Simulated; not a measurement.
# TbNi2B2C: parallel and opposed starts, part 2 of 2

Wanted: the moments of TbNi2B2C and the energy of each order that was tried.

Plane-wave spin-polarised DFT; first run at PBE with U = 6 eV on Tb f; each input names its own settings.

So far. Step 2 (Start 1: ferro +++): The run ends ferromagnetic, with moments up to 5.96 μB; some typed moments fell under 0.15 μB.

In doubt: a part-filled 4f shell, where there is one, can sit in one of many states (steps 5, 8), so energies may not be the lowest and differences between runs may mislead.

## (4) Order 3, typed as antiferro q=(0,0,1/2) +−+−+−

Level of this step: PBE with U = 6 eV on Tb f; plane-wave spin-polarised DFT, collinear, default PAW files, self-consistent single point.

To compare like with like, the orbital state of the lowest run so far is carried over.

The cell is doubled to 12 atoms to hold this order.

File input.yaml:

```yaml
crystal:
  lattice:
    - [-1.773785, 1.773785, 5.2242]
    - [1.773785, -1.773785, 5.2242]
    - [3.54757, 3.54757, -10.4484]
  atoms:
    - { symbol: Tb, position: [0.5, 0.5, 0.0], spin: 6.0 }
    - { symbol: Tb, position: [0.5, 0.5, 0.5], spin: -6.0 }
    - { symbol: Ni, position: [0.75, 0.25, 0.25], spin: 1.0 }
    - { symbol: Ni, position: [0.75, 0.25, 0.75], spin: -1.0 }
    - { symbol: Ni, position: [0.25, 0.75, 0.25], spin: 1.0 }
    - { symbol: Ni, position: [0.25, 0.75, 0.75], spin: -1.0 }
    - { symbol: B, position: [0.1425, 0.1425, 0.0] }
    - { symbol: B, position: [0.1425, 0.1425, 0.5] }
    - { symbol: B, position: [0.8575, 0.8575, 0.0] }
    - { symbol: B, position: [0.8575, 0.8575, 0.5] }
    - { symbol: C, position: [0.0, 0.0, 0.0] }
    - { symbol: C, position: [0.0, 0.0, 0.5] }
magnetization:
  spin_polarized: true
kpoints:
  mp_grid: { grid: [18, 18, 9] }
hamiltonian:
  xc: pbe
  hubbard:
    occupation_matrices:
      a0_more:
        matrix:
          - [0.9958, 0.0, 0.0, 0.0, 0.0, 0.0, 0.0]
          - [0.0, 0.9956, 0.0, 0.0, 0.0, -0.0002, 0.0]
          - [0.0, 0.0, 0.9956, 0.0, 0.0, 0.0, 0.0002]
          - [0.0, 0.0, 0.0, 0.9969, 0.0, 0.0, 0.0]
          - [0.0, 0.0, 0.0, 0.0, 0.9959, 0.0, 0.0]
          - [0.0, -0.0002, 0.0, 0.0, 0.0, 0.9957, 0.0]
          - [0.0, 0.0, 0.0002, 0.0, 0.0, 0.0, 0.9957]
      a0_less:
        matrix:
          - [0.004, 0.0, 0.0, 0.0, 0.0, 0.0, 0.0]
          - [0.0, 0.0087, 0.0, 0.0, 0.0, 0.0049, 0.0]
          - [0.0, 0.0, 0.0087, 0.0, 0.0, 0.0, -0.0049]
          - [0.0, 0.0, 0.0, 0.9975, 0.0, 0.0, 0.0]
          - [0.0, 0.0, 0.0, 0.0, 0.0063, 0.0, 0.0]
          - [0.0, 0.0049, 0.0, 0.0, 0.0, 0.0101, 0.0]
          - [0.0, 0.0, -0.0049, 0.0, 0.0, 0.0, 0.0101]
    sites:
      - { site: 0, l: f, u_eff: 6.0, starting_ns: [{ spin: up, occupation_matrix: a0_more }, { spin: down, occupation_matrix: a0_less }] }
      - { site: 1, l: f, u_eff: 6.0, starting_ns: [{ spin: up, occupation_matrix: a0_less }, { spin: down, occupation_matrix: a0_more }] }
scf:
  occupations: { method: fermi_dirac, width: 0.1 }
  lower_state_search: "off"
checkpoint:
  write: ground.run
  compress: false
  write_wavefunctions: false
  write_every: 100000
```

On the command line:

```
$ dft run input.yaml --threads 4 --pin off --max-ram 8192MiB --backend cpu --events-out ev --progress --plain --runs-dir out
```

Numbers of over 12 decimals in the logs are rounded to 6 here.

Log:

```text
basis.fft_grid_basis auto: the FFT boxes are laid along the combinations [[1, 1, 1], [0, 1, 0], [-1, 1, 0]] of the cell's own vectors, 5.017, 5.795 and 5.017 Å long. The dense box has 36×40×36 points. Along the cell's own vectors, as sized, it would have 40×40×80, 2.47 times as many. Of the 4 symmetry operations that the crystal satisfies within crystal.symmetry.tolerance (time reversal apart; of a slab, those that k [...]
[...]
SCF iter  13: F=—  HF=-44377.011369 eV  |F-HF|=—  |Δ(HF+E_count)|=   5.06e-5  Δρ=2.22e-4 (↑2.22e-4 ↓2.22e-4)  dr2=1.73e-4  dr2_m=3.52e-6  M=0.000 μB ∫|m|=12.252 μB  β_m=0.93  ethr=1.05e-7  ⟨swp⟩=2.1  Hψ=66023  notcnv=0  defer=3053
SCF iter  14: F=—  HF=-44377.011366 eV  |F-HF|=—  |Δ(HF+E_count)|=   2.70e-6  Δρ=5.27e-5 (↑5.27e-5 ↓5.27e-5)  dr2=8.15e-6  dr2_m=4.95e-7  M=0.000 μB ∫|m|=12.251 μB  β_m=0.96  ethr=1.05e-7  ⟨swp⟩=1.9  Hψ=39416  notcnv=0  defer=3053
SCF iter  15: F=—  HF=-44377.011349 eV  |F-HF|=—  |Δ(HF+E_count)|=   1.70e-5  Δρ=1.34e-5 (↑1.34e-5 ↓1.34e-5)  dr2=5.17e-7  dr2_m=5.79e-8  M=0.000 μB ∫|m|=12.251 μB  β_m=0.98  ethr=6.27e-9  ⟨swp⟩=2.1  Hψ=44919  notcnv=0  defer=3053
```

Run time: 4.3 min. Hardware: 4 threads of Arm Neoverse V2, shared host; peak memory 6 GiB.

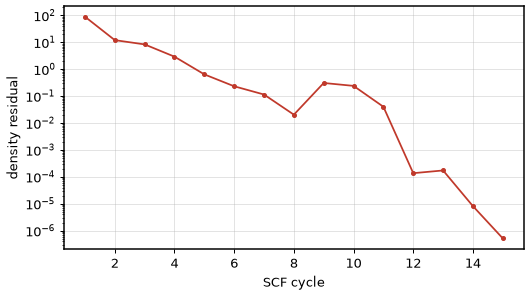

Residual by cycle in this run.

The run was cut off at its time limit.

After 15 cycles the residual stands at 5.2e-7.

## (5) Order 4, typed as antiferro q=(1/2,1/2,1/2) +−+−+−

A self-consistent run from these starting moments shows which magnetic state they lead to.

The shells start from the occupation matrices of the lowest run so far, in the hope that the orders share one orbital state.

This order needs a doubled cell of 12 atoms.

input.yaml, the sections that differ from step 4:

```yaml
crystal:
  lattice:
    - [-3.54757, 3.54757, 10.4484]
    - [0.0, 0.0, 10.4484]
    - [0.0, 3.54757, 0.0]
  atoms:
    - { symbol: Tb, position: [0.0, 0.5, 0.0], spin: 6.0 }
    - { symbol: Tb, position: [0.5, 0.5, 0.0], spin: -6.0 }
    - { symbol: Ni, position: [0.0, 0.25, 0.5], spin: 1.0 }
    - { symbol: Ni, position: [0.5, 0.25, 0.5], spin: -1.0 }
    - { symbol: Ni, position: [0.5, 0.75, 0.5], spin: 1.0 }
    - { symbol: Ni, position: [0.0, 0.75, 0.5], spin: -1.0 }
    - { symbol: B, position: [0.0, 0.1425, 0.0] }
    - { symbol: B, position: [0.5, 0.1425, 0.0] }
    - { symbol: B, position: [0.0, 0.8575, 0.0] }
    - { symbol: B, position: [0.5, 0.8575, 0.0] }
    - { symbol: C, position: [0.0, 0.0, 0.0] }
    - { symbol: C, position: [0.5, 0.0, 0.0] }
kpoints:
  mp_grid: { grid: [9, 18, 18] }
# magnetization, hamiltonian, scf, checkpoint: as in step 4
```

Log:

```text
[...]
Crystal: 12 atoms, lattice volume = 131.496 Å³
Basis set: ecut = 420 eV, 2567 PW (Γ), FFT grids on a1−a2−a3, a2, a3
Bands: 88, of which v1, the nominal top of the filled ones, is band 65 counted from 1 (64 counted from 0)
Symmetry: 8 space group operations
[...]
k-points: 275 of 2916 (time reversal used)
[...]
--- Specified on-site occupations, and those of the state reported ---
  electrons in the specified blocks: 16.0332 specified, 16.0340 found
  site 1 (l=f) ↑: largest change of an orbital's occupation 0.0001; electrons 1.0454 specified, 1.0457 found; spectral distance 0.0002
  site 0 (l=f) ↓: largest change of an orbital's occupation 0.0001; electrons 1.0454 specified, 1.0457 found; spectral distance 0.0002
[...]
Occupation matrices written to <dir>
[key lines of the parts left out:]
SCF converged after 17 iterations
Magnetization: 0.0000 μB (65.0000 up, 65.0000 down)
Free energy (F): -44377.017050 eV
Fermi energy:    15.539920 eV
```

Wall time 2.8 min (4 threads); peak memory 4.3 GiB.

The run ends antiferromagnetic, with moments up to 5.96 μB; some typed moments fell under 0.15 μB, 0.0613 meV an atom below the first run in free energy.

## (6) Run 5 (antiferro q=(0,0,1/2) +−+−−+)

To compare like with like, the orbital state of the lowest run so far is carried over.

This order needs a doubled cell of 12 atoms.

This run holds the same structure in another cell (a 11.590 → 5.795 Å, b 10.448 → 5.795 Å, c 3.548 → 11.590 Å, α 90.0 → 144.4°, β 72.2 → 144.4°, γ 25.6 → 51.3°).

File input.yaml:

```yaml
crystal:
  lattice:
    - [-1.773785, 1.773785, 5.2242]
    - [1.773785, -1.773785, 5.2242]
    - [3.54757, 3.54757, -10.4484]
  atoms:
    - { symbol: Tb, position: [0.5, 0.5, 0.0], spin: 6.0 }
    - { symbol: Tb, position: [0.5, 0.5, 0.5], spin: -6.0 }
    - { symbol: Ni, position: [0.75, 0.25, 0.25], spin: 1.0 }
    - { symbol: Ni, position: [0.75, 0.25, 0.75], spin: -1.0 }
    - { symbol: Ni, position: [0.25, 0.75, 0.25], spin: -1.0 }
    - { symbol: Ni, position: [0.25, 0.75, 0.75], spin: 1.0 }
    - { symbol: B, position: [0.1425, 0.1425, 0.0] }
    - { symbol: B, position: [0.1425, 0.1425, 0.5] }
    - { symbol: B, position: [0.8575, 0.8575, 0.0] }
    - { symbol: B, position: [0.8575, 0.8575, 0.5] }
    - { symbol: C, position: [0.0, 0.0, 0.0] }
    - { symbol: C, position: [0.0, 0.0, 0.5] }
magnetization:
  spin_polarized: true
kpoints:
  mp_grid: { grid: [18, 18, 9] }
hamiltonian:
  xc: pbe
  hubbard:
    occupation_matrices:
      a0_more:
        matrix:
          - [0.9958, 0.0, 0.0, 0.0, 0.0, 0.0, 0.0]
          - [0.0, 0.9956, 0.0, 0.0, 0.0, -0.0002, 0.0]
          - [0.0, 0.0, 0.9956, 0.0, 0.0, 0.0, 0.0002]
          - [0.0, 0.0, 0.0, 0.9969, 0.0, 0.0, 0.0]
          - [0.0, 0.0, 0.0, 0.0, 0.9959, 0.0, 0.0]
          - [0.0, -0.0002, 0.0, 0.0, 0.0, 0.9957, 0.0]
          - [0.0, 0.0, 0.0002, 0.0, 0.0, 0.0, 0.9957]
      a0_less:
        matrix:
          - [0.004, 0.0, 0.0, 0.0, 0.0, 0.0, 0.0]
          - [0.0, 0.0088, 0.0, 0.0, 0.0, 0.0049, 0.0]
          - [0.0, 0.0, 0.0088, 0.0, 0.0, 0.0, -0.0049]
          - [0.0, 0.0, 0.0, 0.9975, 0.0, 0.0, 0.0]
          - [0.0, 0.0, 0.0, 0.0, 0.0063, 0.0, 0.0]
          - [0.0, 0.0049, 0.0, 0.0, 0.0, 0.0102, 0.0]
          - [0.0, 0.0, -0.0049, 0.0, 0.0, 0.0, 0.0102]
    sites:
      - { site: 0, l: f, u_eff: 6.0, starting_ns: [{ spin: up, occupation_matrix: a0_more }, { spin: down, occupation_matrix: a0_less }] }
      - { site: 1, l: f, u_eff: 6.0, starting_ns: [{ spin: up, occupation_matrix: a0_less }, { spin: down, occupation_matrix: a0_more }] }
scf:
  occupations: { method: fermi_dirac, width: 0.1 }
  lower_state_search: "off"
checkpoint:
  write: ground.run
  compress: false
  write_wavefunctions: false
  write_every: 100000
```

Log:

```text
basis.fft_grid_basis auto: the FFT boxes are laid along the combinations [[1, 1, 1], [0, 1, 0], [-1, 1, 0]] of the cell's own vectors, 5.017, 5.795 and 5.017 Å long. The dense box has 36×40×36 points. Along the cell's own vectors, as sized, it would have 40×40×80, 2.47 times as many. basis.fft_grid_basis: typed keeps the cell's own vectors: state it where this run's energies or levels are differenced outside the engine with another run's, or held beside a run that keeps those vectors.
[...]
with nothing else changed it takes a maximum of at least 9.19 GiB, with nothing to spare, and 10.11 GiB leaves up to a tenth: --max-ram 10.11GiB where that set the maximum, else more of the term that did, and with no share typed, where 10.11 GiB is over 0.88 of the host's memory or its container's limit, a share of 0.88 or more that holds the maximum too (--max-ram-frac F), where one does; The budget is ten elevenths [...]
```

The job ended after 9.2 s (4 threads; peak memory 3.6 GiB).

The program refused the input before any cycle.

The program's message: “Error: memory limit exceeded: the `cold-start seed` phase needs 9.19 GiB against the run's memory maximum of 8.00 GiB; largest carriers: wavefunctions 5.53 GiB, hubbard atomic tables 3.08 GiB, unmodel …”

The program's reason: memory limit exceeded: the `cold-start seed` phase needs 9.19 GiB against the run's memory maximum of 8.00 GiB.

## (7) Run 6 (antiferro q=(0,1/2,0) +−+−−+)

The shells start from the occupation matrices of the lowest run so far, in the hope that the orders share one orbital state.

This order needs a doubled cell of 12 atoms.

This run holds the same structure in another cell (a 11.590 → 5.795 Å, b 10.448 → 11.590 Å, c 3.548 → 5.795 Å, α 90.0 → 144.4°, β 72.2 → 144.4°, γ 25.6 → 51.3°).

input.yaml, the sections that differ from step 6:

```yaml
crystal:
  lattice:
    - [-1.773785, 1.773785, 5.2242]
    - [3.54757, -3.54757, 10.4484]
    - [1.773785, 1.773785, -5.2242]
  atoms:
    - { symbol: Tb, position: [0.5, 0.25, 0.0], spin: 6.0 }
    - { symbol: Tb, position: [0.5, 0.75, 0.0], spin: -6.0 }
    - { symbol: Ni, position: [0.75, 0.125, 0.5], spin: 1.0 }
    - { symbol: Ni, position: [0.75, 0.625, 0.5], spin: -1.0 }
    - { symbol: Ni, position: [0.25, 0.375, 0.5], spin: -1.0 }
    - { symbol: Ni, position: [0.25, 0.875, 0.5], spin: 1.0 }
    - { symbol: B, position: [0.1425, 0.07125, 0.0] }
    - { symbol: B, position: [0.1425, 0.57125, 0.0] }
    - { symbol: B, position: [0.8575, 0.42875, 0.0] }
    - { symbol: B, position: [0.8575, 0.92875, 0.0] }
    - { symbol: C, position: [0.0, 0.0, 0.0] }
    - { symbol: C, position: [0.0, 0.5, 0.0] }
kpoints:
  mp_grid: { grid: [18, 9, 18] }
# magnetization, hamiltonian, scf, checkpoint: as in step 6
```

Log:

```text
basis.fft_grid_basis auto: the FFT boxes are laid along the combinations [[1, 0, 1], [0, 1, 2], [0, 0, 1]] of the cell's own vectors, 3.548, 7.095 and 5.795 Å long. The dense box has 24×48×40 points. Along the cell's own vectors, as sized, it would have 40×80×40, 2.78 times as many. Of the 2 symmetry operations that the crystal satisfies within crystal.symmetry.tolerance (time reversal apart; of a slab, those that ke [...]
[...]
with nothing else changed it takes a maximum of at least 8.71 GiB, with nothing to spare, and 9.58 GiB leaves up to a tenth: --max-ram 9.58GiB where that set the maximum, else more of the term that did, and with no share typed, where 9.58 GiB is over 0.88 of the host's memory or its container's limit, a share of 0.88 or more that holds the maximum too (--max-ram-frac F), where one does; The budget is ten elevenths of [...]
```

The job ended after 8.9 s (4 threads; peak memory 3.4 GiB).

The input was rejected at the start.

The program's message: “Error: memory limit exceeded: the `cold-start seed` phase needs 8.71 GiB against the run's memory maximum of 8.00 GiB; largest carriers: wavefunctions 5.22 GiB, hubbard atomic tables 2.91 GiB, unmodel …”

The program's reason: memory limit exceeded: the `cold-start seed` phase needs 8.71 GiB against the run's memory maximum of 8.00 GiB.

## (8) Run 7 (ferro +++)

The density is converged from the given moments; the state reached depends on that start.

The same order again, its shells started from the orbital state of the lowest run.

File input.yaml:

```yaml
crystal:
  lattice:
    - [-1.773785, 1.773785, 5.2242]
    - [1.773785, -1.773785, 5.2242]
    - [1.773785, 1.773785, -5.2242]
  atoms:
    - { symbol: Tb, position: [0.5, 0.5, 0.0], spin: 6.0 }
    - { symbol: Ni, position: [0.75, 0.25, 0.5], spin: 1.0 }
    - { symbol: Ni, position: [0.25, 0.75, 0.5], spin: 1.0 }
    - { symbol: B, position: [0.1425, 0.1425, 0.0] }
    - { symbol: B, position: [0.8575, 0.8575, 0.0] }
    - { symbol: C, position: [0.0, 0.0, 0.0] }
magnetization:
  spin_polarized: true
kpoints:
  mp_grid: { grid: [18, 18, 18] }
hamiltonian:
  xc: pbe
  hubbard:
    occupation_matrices:
      a0_more:
        matrix:
          - [0.9958, 0.0, 0.0, 0.0, 0.0, 0.0, 0.0]
          - [0.0, 0.9956, 0.0, 0.0, 0.0, -0.0002, 0.0]
          - [0.0, 0.0, 0.9956, 0.0, 0.0, 0.0, 0.0002]
          - [0.0, 0.0, 0.0, 0.9969, 0.0, 0.0, 0.0]
          - [0.0, 0.0, 0.0, 0.0, 0.9959, 0.0, 0.0]
          - [0.0, -0.0002, 0.0, 0.0, 0.0, 0.9957, 0.0]
          - [0.0, 0.0, 0.0002, 0.0, 0.0, 0.0, 0.9957]
      a0_less:
        matrix:
          - [0.004, 0.0, 0.0, 0.0, 0.0, 0.0, 0.0]
          - [0.0, 0.0088, 0.0, 0.0, 0.0, 0.0049, 0.0]
          - [0.0, 0.0, 0.0088, 0.0, 0.0, 0.0, -0.0049]
          - [0.0, 0.0, 0.0, 0.9975, 0.0, 0.0, 0.0]
          - [0.0, 0.0, 0.0, 0.0, 0.0063, 0.0, 0.0]
          - [0.0, 0.0049, 0.0, 0.0, 0.0, 0.0102, 0.0]
          - [0.0, 0.0, -0.0049, 0.0, 0.0, 0.0, 0.0102]
    sites:
      - { site: 0, l: f, u_eff: 6.0, starting_ns: [{ spin: up, occupation_matrix: a0_more }, { spin: down, occupation_matrix: a0_less }] }
scf:
  occupations: { method: fermi_dirac, width: 0.1 }
  lower_state_search: "off"
checkpoint:
  write: ground.run
  compress: false
  write_wavefunctions: false
  write_every: 100000
```

Log:

```text
[...]
Crystal: 6 atoms, lattice volume = 65.748 Å³
Basis set: ecut = 420 eV, 1297 PW (Γ), FFT grids on a1+a3, a2+a3, a3
Bands: 44, of which v1, the nominal top of the filled ones, is band 33 counted from 1 (32 counted from 0)
Symmetry: 16 space group operations
[...]
k-points: 480 of 5832
[...]
Starting moments: Σ|m| = 8 μB on 3 of 6 sites
[...]
Free energy (F): -22188.508157 eV
[...]
Internal energy: -22188.419152 eV  (E = F + TS)
E sigma→0 (E₀):  -22188.463654 eV
Entropy (-TS):   -0.089005 eV (-14.834 meV/atom)
Fermi energy:    15.542506 eV
[...]
--- Specified on-site occupations, and those of the state reported ---
  electrons in the specified blocks: 8.0170 specified, 8.0167 found
[...]
Occupation matrices written to <dir>
[key lines of the parts left out:]
SCF converged after 15 iterations
Magnetization: 6.1014 μB (35.5507 up, 29.4493 down)
```

It took 57 s on 4 threads; peak memory 2.3 GiB; 3.6 min of CPU time.

The run ends ferromagnetic, with moments up to 5.96 μB; some typed moments fell under 0.15 μB.

It ends on the same state as the earlier run of this order.

## (9) The states side by side

Lowest of the starts tried; no proof of the ground state; magnetic atoms are those with over 0.25 μB in the lowest state with moments; «order kept» is no where a typed moment turned over or fell under 0.15 μB. Ranking, by row:

```csv
typed order,final state,order kept,energy over the lowest (meV an atom),energy (meV a magnetic atom),largest moment (μB),net moment (μB a cell),atoms
"antiferro q=(1/2,1/2,1/2) +-+-+-",antiferromagnetic,no,0,0,5.962,0,12
ferro +++,ferromagnetic,no,0.061,0.368,5.963,6.101,6
```

## (10) Summary of results

| Item | Value |
| --- | --- |
| lowest state found | antiferromagnetic (typed antiferro q=(1/2,1/2,1/2) +−+−+−) |
| largest site moment in that state | 5.96 μB |
| net moment a cell in that state | 0 μB |
| next state | ferromagnetic, 0.368 meV a magnetic atom higher |

What this shows: Of the runs that finished, the antiferromagnetic state from the start «antiferro q=(1/2,1/2,1/2) +−+−+−» lies lowest, with moments up to 5.96 μB, 0.37 meV a magnetic atom below the next, a ferromagnetic state. The two lowest states lie so close that the mesh, the functional or spin–orbit coupling could swap them. Not in the ranking, since the run did not finish: «antiferro q=(0,1/2,0) +−+−+−», «antiferro q=(0,0,1/2) +−+−+−», «antiferro q=(0,0,1/2) +−+−−+» and «antiferro q=(0,1/2,0) +−+−−+».

What this leaves open: Only free energies at a smearing of 0.1 eV are compared; with states at the Fermi level the differences shift at zero width. Only 2 distinct end states were reached, which is no proof of the ground state: further patterns and wavevectors are not in the ranking. The cell is a database entry; whether it is the phase that this substance takes at low temperature was not checked, so the results belong to this structure alone. The program's own search for lower states was off in the run that this rests on. Open f shells have many stationary orbital fillings and no spin–orbit coupling acts here, so the state need not be the lowest and spin-only moments miss the orbital part.

[Logs and program files are shortened in this print: banners, set-up blocks, solver, clock and traceback lines can be left out without a mark of their own.]

[Logs are printed without paths, hosts, clocks, repeated set-up lines and the standing remarks that a program may print on its own settings, such as how far it seeks lower states.]

[Hosts, paths, dates, database ids (printed as entryN), source tags and the programs' standing remarks are cut or masked in the printed files.]

[Where a cell is said to come from a database of computed structures, the database is the Materials Project.]
